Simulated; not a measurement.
# LiH: energies, forces and stress near the listed structure, part 2 of 2

A set of self-consistent runs on LiH under random distortions, further strains and shifts, swapped elements, distortions that keep the symmetry, to map its energy surface near the listed cell.

DFT PBE, scalar-relativistic, plane waves, PAW.

### Step 8. A distortion of lower symmetry

What differs from the listed cell: strain xx, yy, zz, yz, xz, xy = +3.6, +3.5, +3.5, -2.0, +0.4, +0.4 %; atoms moved by 0.03 Å root mean square, at most 0.03 Å.

input.yaml

```yaml
crystal:
  lattice:
    - [0.0169104, 2.061991575, 2.061991575]
    - [2.114714625, -0.0321948, 2.111096775]
    - [2.114714625, 2.111096775, -0.0321948]
  atoms:
    - { symbol: Li, position: [0.0, -0.0104370005, 0.0104370005] }
    - { symbol: H, position: [0.5, 0.5104370005, 0.4895629995] }
basis:
  ecutwfc: 420
kpoints:
  mp_grid: { grid: [10, 10, 10] }
hamiltonian:
  xc: pbe
scf:
  occupations: { method: gaussian, width: 0.02 }
output:
  forces: true
  stress: true
  eigenvalues: true
  write_density: true
  write_potential: true
  elf: true
  volumetric_format: npy
```

Command:

```console
dft run input.yaml --threads 1 --pin off --max-ram 1331MiB --backend cpu --events-out ev --progress --plain --runs-dir out
```

What it wrote:

```text
Warning: RAYON_NUM_THREADS=1 ignored (pool sized by the plan → 1); use --threads N
Engine: dft, x86_64-unknown-linux-gnu
Pseudopotentials: kind: paw
Pseudopotential: Li, paw, valence charge 3, recommended cutoff 420 eV (normal), Li.paw
Pseudopotential: H, paw, valence charge 1, recommended cutoff 420 eV (normal), H.paw
Functional definition: PBE
  parameter kappa = 0.804
  parameter beta = 0.06672455060314922
  exchange = pbe_x(kappa = kappa, mu = beta*pi^2/3)
  correlation = pbe_c(beta = beta)
Crystal: 2 atoms, lattice volume = 18.616 Å³
Basis set: ecut = 420 eV, 341 PW (Γ), exchange–correlation on 40×40×40 points (8 copies of the dense FFT grid, shifted against one another)
Bands: 6, of which v1, the nominal top of the filled ones, is band 2 counted from 1 (1 counted from 0)
Symmetry: 2 space group operations
Space group: C2 (ITA 5), of the structure as read, at distance tolerance 2.7e-5 Å
k-points: 282 of 1000 (time reversal used)
Non-local potential: Li, projectors of the file, l = 0: 3, l = 1: 2, l = 2: 1
Non-local potential: H, projectors of the file, l = 0: 2, l = 1: 1
PAW form: soft (Blöchl's): semilocal exchange-correlation on the pseudo side does not see the compensation charge
PAW one-centre angular grid: Li, 110 points (default); XC on 64 Gauss nodes
PAW one-centre angular grid: H, 110 points (default); XC on 64 Gauss nodes
Initial density: superposition of atomic densities (neutral atoms: chi_scale 0, normalization atom), corrected by the library's trained network
Initial wavefunctions: pseudopotential atomic-orbital guess
Functional: x = pbe(κ = 0.804, μ = 0.2195149727645171), c = pbe(β = 0.06672455060314922)
SCF iter   1: F=—  HF=-221.350104 eV  |F-HF|=—  |Δ(HF+E_count)|=         —  Δρ=8.24e-4  dr2=6.97e-5  ethr=1.77e-3  ⟨swp⟩=5.2  Hψ=13762  notcnv=0
preconditioner: auto → none  [insulator: Δε(μ)=3.047 eV  Ē_g=12.922 eV  σ=0.020 eV  W_gap=1.00  n_scr=0 (ndim 8)  ℏωp=12.2 eV  f_vac=0.000  D(μ)=0.00/eV (n_scr^D=0)  ε∞_Penn≈1.9]
SCF iter   2: F=—  HF=-221.350089 eV  |F-HF|=—  |Δ(HF+E_count)|=   1.56e-5  Δρ=3.92e-4  dr2=1.55e-5  ethr=1.74e-6  ⟨swp⟩=2.0  Hψ=4219  notcnv=0
SCF iter   3: F=—  HF=-221.350089 eV  |F-HF|=—  |Δ(HF+E_count)|=   3.63e-7  Δρ=8.55e-5  dr2=1.28e-6  ethr=3.87e-7  ⟨swp⟩=2.0  Hψ=1975  notcnv=0
SCF iter   4: F=—  HF=-221.350090 eV  |F-HF|=—  |Δ(HF+E_count)|=   5.78e-7  Δρ=1.13e-4  dr2=2.13e-6  ethr=3.21e-8  ⟨swp⟩=2.0  Hψ=1974  notcnv=0
iter 5 did not close the SCF: its close was put off for the readings that it lacked (scf_convergence_deferred on its scf_iter line)
SCF iter   5: F=-221.350089 eV  HF=-221.350089 eV  |F-HF|=3.09e-8  |Δ(HF+E_count)|=   7.86e-7  Δρ=1.85e-5  dr2=5.78e-8  ethr=3.21e-8  ⟨swp⟩=1.8  Hψ=1915  notcnv=0
SCF iter   6: F=-221.350089 eV  HF=-221.350089 eV  |F-HF|=2.80e-10  |Δ(HF+E_count)|=   2.16e-8  Δρ=1.74e-6  dr2=5.19e-10  ethr=1.45e-9  ⟨swp⟩=4.0  Hψ=5887  notcnv=0
SCF 1 converged in 6 iterations: F = -221.350089 eV  dr2 = 5.19e-10
SCF converged after 6 iterations
Free energy (F): -221.350089 eV
Harris-Foulkes:  -221.350089 eV  (|F-HF|=2.80e-10)
Internal energy: -221.350089 eV  (E = F + TS)
E sigma→0 (E₀):  -221.350089 eV
Fermi energy:    1.549793 eV
--- Per-component energies (eV) ---
  E_band       = -92.815677
  E_kinetic    = 34.889483
  E_local      = -129.934211  (includes V_loc(G=0)·N_el)
  E_nonlocal   = -31.866815
  E_hartree    = 36.475064
  E_xc         = -19.778951
  E_vxc        = -25.512930  (∫ρ·V_xc dr)
  E_paw        = -21.502226  (= ΣΔE_a)
  E_vpaw       = -13.340107  (= ΣTr[D̂ρ^β])
  E_aug_tail   = -0.001202  (compensation charges beyond the density's cutoff)
  E_ewald      = -89.631232
  E_smearing   = -0.000000  (= −TS)
  E_closure    = 0.000000  (closes the sum)
  Σ components = -221.350089   (vs F -221.350089, Δ=0.00e0)
--- Forces (eV/Å), atoms counted from 1 ---
  atom   1  Li     0.00000000    -0.02669541     0.02669541
  atom   2  H      0.00000000     0.02669461    -0.02669461
  max |Σ_I F_I| component: 7.97e-7 eV/Å
--- Stress (GPa, compression-positive) ---
       -4.286983      -0.309542      -0.309542
       -0.309542      -4.027602       1.598113
       -0.309542       1.598113      -4.027602
  P = ⅓ Tr σ = -4.1141 GPa (-41.141 kbar)
--- Band table (eV; the first three rows and the last of 282) ---
  k-point 0: bands = ["-44.4246", "-4.8833", "14.2227", "16.0850", "16.4026", "16.9971"]
  k-point 1: bands = ["-44.4223", "-4.7211", "12.9249", "15.3487", "16.0195", "16.6568"]
  k-point 2: bands = ["-44.4161", "-4.2474", "10.1089", "14.2867", "15.5697", "16.1134"]
  k-point 281: bands = ["-44.3971", "-2.1480", "4.6808", "12.3290", "14.9700", "15.2730"]
```

Run time: 21 s. Hardware: 1 thread of an x86-64 CPU, shared host; peak memory 0.34 GiB.

The maps below are laid out on this run's own conventional cell (a, b, c = 5.096, 3.031, 2.916 Å).

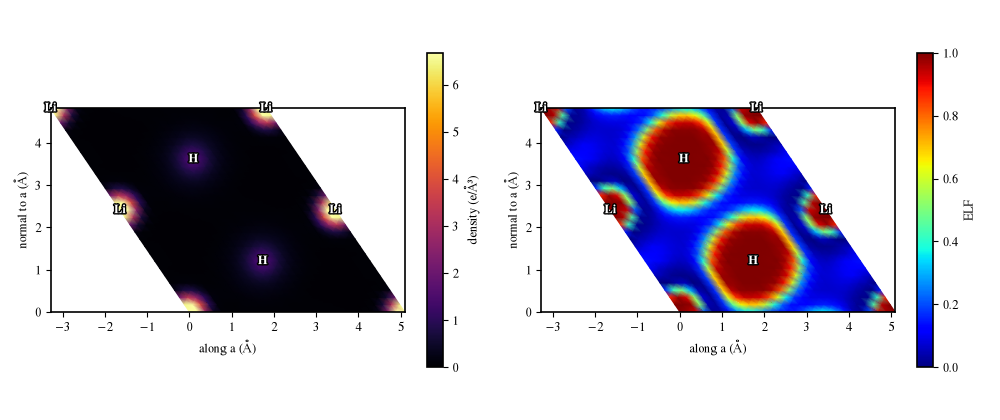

Density (left) and ELF (right) in a lattice plane of the grid's cell (edges 5.10 and 2.92 Å, at 0.010 of the third edge), which holds Li and H. Only atoms in the plane are labelled; the density scale stops at 6.68 e/Å³. Both are smooth fields of the valence electrons: close to the nuclei they are not physical.

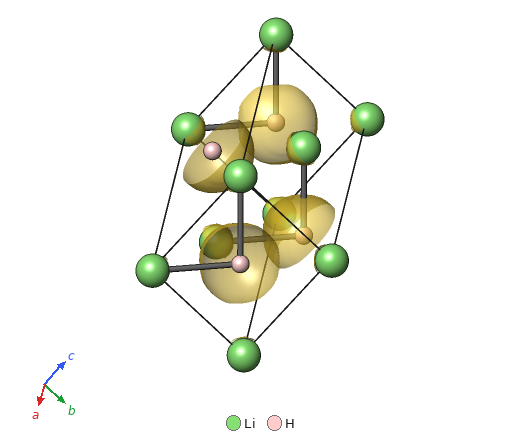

Surface of ELF = 0.85, drawn in one cell.

Outside the cores ELF peaks at 1.00 at H.

### Step 9. A random distortion, cell strained

What differs from the listed cell: strain xx, yy, zz, yz, xz, xy = +2.2, +3.0, +2.3, -0.1, +0.4, +0.3 %; atoms moved by 0.25 Å root mean square, at most 0.25 Å.

input.yaml

```yaml
crystal:
  lattice:
    - [0.015101475, 2.0906295, 2.076584925]
    - [2.085324675, 0.00394305, 2.08774335]
    - [2.08302795, 2.0994912, 0.006239775]
  atoms:
    - { symbol: Li, position: [0.020501845, -0.0819434194, 0.0859778598] }
    - { symbol: H, position: [0.479498155, 0.5819434194, 0.4140221402] }
basis:
  ecutwfc: 420
kpoints:
  mp_grid: { grid: [10, 10, 10] }
hamiltonian:
  xc: pbe
scf:
  occupations: { method: gaussian, width: 0.02 }
output:
  forces: true
  stress: true
  eigenvalues: true
```

Command:

```console
dft run input.yaml --threads 1 --pin off --max-ram 1331MiB --backend cpu --events-out ev --progress --plain --runs-dir out
```

What it wrote (excerpt; [...] marks lines left out):

```text
Warning: RAYON_NUM_THREADS=1 ignored (pool sized by the plan → 1); use --threads N
[...]
[... 4 set-up lines as earlier in the session ...]
[...]
Crystal: 2 atoms, lattice volume = 18.073 Å³
Basis set: ecut = 420 eV, 337 PW (Γ), exchange–correlation on 40×40×40 points (8 copies of the dense FFT grid, shifted against one another)
Bands: 6, of which v1, the nominal top of the filled ones, is band 2 counted from 1 (1 counted from 0)
Symmetry: 1 space group operations
Space group: P1 (ITA 1), of the structure as read, at distance tolerance 2.6e-5 Å
k-points: 504 of 1000 (time reversal used)
[...]
SCF iter   1: F=—  HF=-221.238372 eV  |F-HF|=—  |Δ(HF+E_count)|=         —  Δρ=1.30e-3  dr2=2.94e-4  ethr=1.77e-3  ⟨swp⟩=5.2  Hψ=24618  notcnv=0
[...]
SCF iter   6: F=-221.238344 eV  HF=-221.238344 eV  |F-HF|=4.83e-13  |Δ(HF+E_count)|=  3.57e-11  Δρ=6.63e-8  dr2=3.89e-13  ethr=3.15e-12  ⟨swp⟩=1.0  Hψ=8064  notcnv=0
[...]
SCF converged after 6 iterations
Free energy (F): -221.238344 eV
[...]
E sigma→0 (E₀):  -221.238344 eV
Fermi energy:    1.716776 eV
[...]
--- Forces (eV/Å), atoms counted from 1 ---
  atom   1  Li     0.00184110    -0.70166576     0.09126288
  atom   2  H     -0.00184111     0.70166604    -0.09126293
[...]
--- Stress (GPa, compression-positive) ---
       -4.981471      -0.292879      -0.374688
       -0.292881       6.038905       1.208526
       -0.374688       1.208537      -1.672293
  P = ⅓ Tr σ = -0.2050 GPa (-2.050 kbar)
--- Band table (eV; the first three rows and the last of 504) ---
  k-point 0: bands = ["-44.1558", "-4.7898", "12.9859", "16.7565", "17.2752", "19.4231"]
[...]
```

Wall time 17 s (1 thread of an x86-64 CPU, shared host); peak memory 0.39 GiB.

### Step 10. Summary of results

The summary covers parts 1 to 2.

| step | case | energy (meV/atom) | pressure (GPa) | largest force (eV/Å) | gap on the mesh (eV) |
| --- | --- | --- | --- | --- | --- |
| 2 | a distortion that keeps the symmetry | +0.0 | -4.5 | 0.00 | 3.08 |
| 5 | one element swapped, cell strained: Li → Na | n/a | 6.4 | 0.00 | 4.12 |
| 6 | a change within the space group | -8.4 | -3.7 | 0.00 | 3.06 |
| 8 | a distortion of lower symmetry | -1.4 | -4.1 | 0.04 | 3.06 |
| 9 | a random distortion, cell strained | +54.5 | -0.2 | 0.71 | 3.16 |

Energies are counted from step 2, with the smearing taken to zero. Other atoms or functionals have another zero of energy (n/a). 

**Reading.** Among the distorted cells of the listed formula and level the largest force, 0.71 eV/Å, comes in step 9, shared by 2 atoms. Among the distorted cells of the listed formula and level the gap runs from 3.06 eV to 3.16 eV.

These are semilocal Kohn-Sham gaps, which aren't the measured quantity. Such gaps usually fall short of the measured ones.
